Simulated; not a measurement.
HoN

Input

```
crystal:
  lattice:
    - [0.0, 2.4020905604, 2.4020905604]
    - [2.4020905604, 0.0, 2.4020905604]
    - [2.4020905604, 2.4020905604, 0.0]
  atoms:
    - { symbol: Ho, position: [0.0, 0.0, 0.0], spin: 4.0 }
    - { symbol: "N", position: [0.5, 0.5, 0.5] }
hamiltonian:
  xc: pbe
  pseudopotentials: { kind: paw }
magnetization:
  spin_polarized: true
kpoints:
  mp_grid: { grid: [9, 9, 9] }
scf:
  occupations: { method: fermi_dirac, width: 0.05 }
output:
  forces: true
  stress: true
  eigenvalues: true
  write_density: true
  write_potential: true
  elf: true
  volumetric_format: npy
```

Run with:

```sh
dft run input.yaml --threads 2 --pin off --max-ram 5120MiB --backend cpu --events-out ev --progress --plain --runs-dir out
```

Below, planes, directions and counts refer to the conventional cell (a = 4.80 Å, b = 4.80 Å, c = 4.80 Å, α = 90.00°, β = 90.00°, γ = 90.00°).

Space group Fm-3m; computed pressure about 7 GPa in this cell; the SCF solution may not be the lowest one; no Hubbard U on the f states and no spin–orbit coupling; the program warned that an open shell was started evenly filled; spin-polarised.

Theory: Kohn-Sham DFT of a periodic cell, PBE, built-in PAW.

The density is the valence pseudo-density of a PAW calculation; it isn't the true density close to the nuclei.

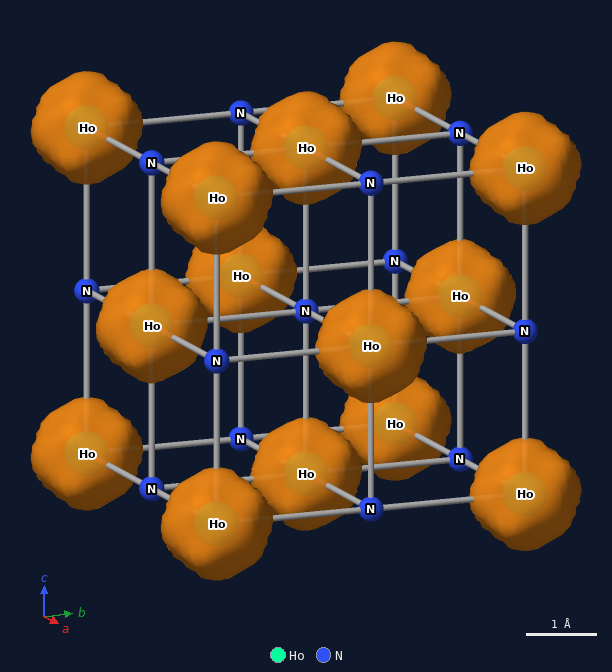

Figure 1. Isosurfaces of the magnetisation density (up minus down) at +0.3 (orange) and −0.3 e/Å³ (purple), seen slightly off an axis. Sticks mark near contacts.

Q: Where is the spin, and how is it ordered?

A: The spin density sits on Ho: +3.9 μB (×4) in one cell of 8 atoms: parallel moments, as they must be, since the calculation's own cell holds one magnetic site. The cell of the calculation (2 atoms) carries 4.0 μB of net spin moment. Only one sign reaches the isovalue.

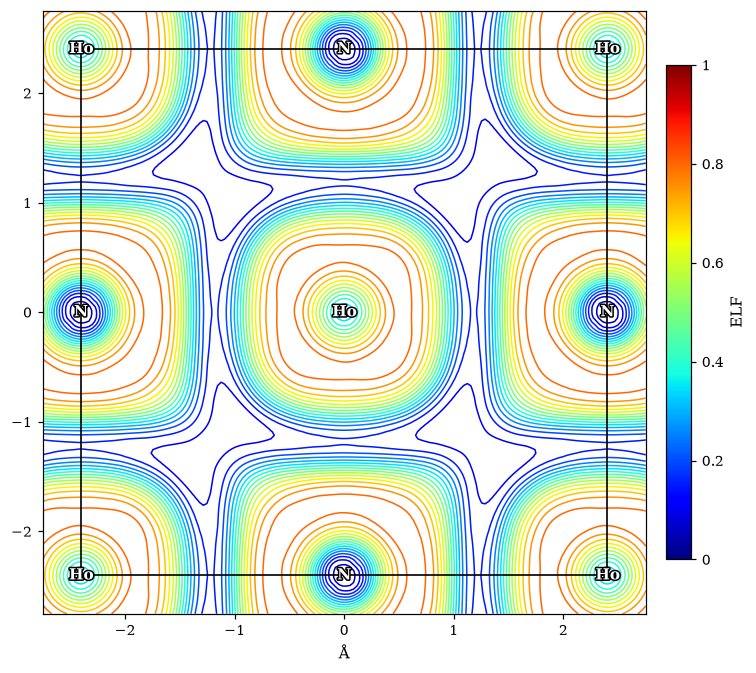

Figure 2. ELF on the (001) plane of the conventional cell.

Q: What does the map show?

A: Atoms in the plane: Ho and N. Ho–N (2.40 Å): the ELF peaks at about 0.80 in the valence shell of N, 0.7 Å from its nucleus, and drops to about 0.15 between the two atoms: no localised pair shows between them. The features right at Ho lie inside the PAW spheres, where the map follows smoothed inner orbitals and isn't to be read closely.

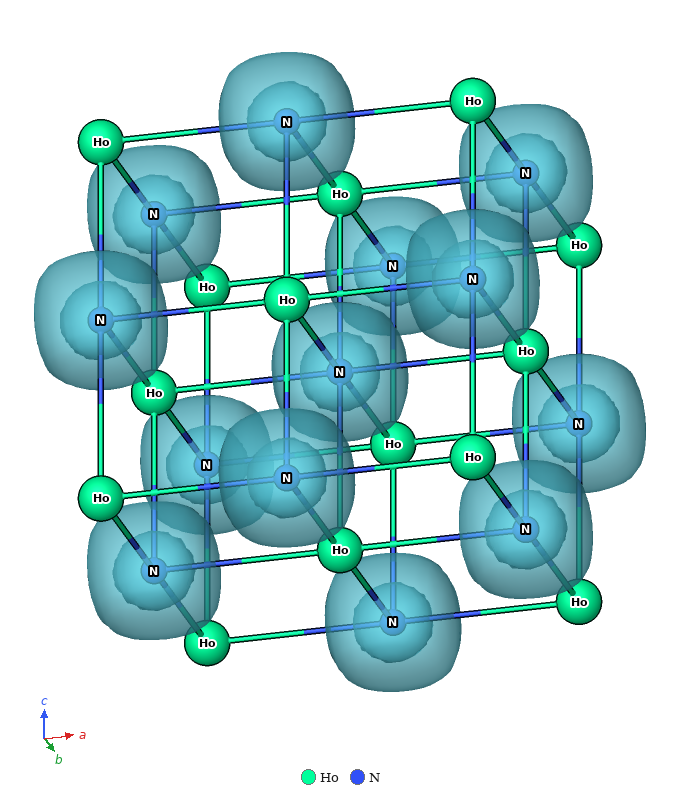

Figure 3. Isosurface of the ELF at 0.75 (cyan), seen at an oblique angle. Core shells and regions of very low density are left out. Sticks mark near contacts.

Q: Identify the bonds, lone pairs and shells in this picture.

A: The surface consists of four regions wrapped around N (the valence shell of each), counted in one cell of 8 atoms. Regions shared between cells count once.

Timing: a run of the PBE single point behind this (2 atoms in its input) took 7.2 s (wall time) on 2 threads of Arm Neoverse V1, with a peak memory of 0.33 GiB. The host was shared, so the time is rough. The program was a development build.
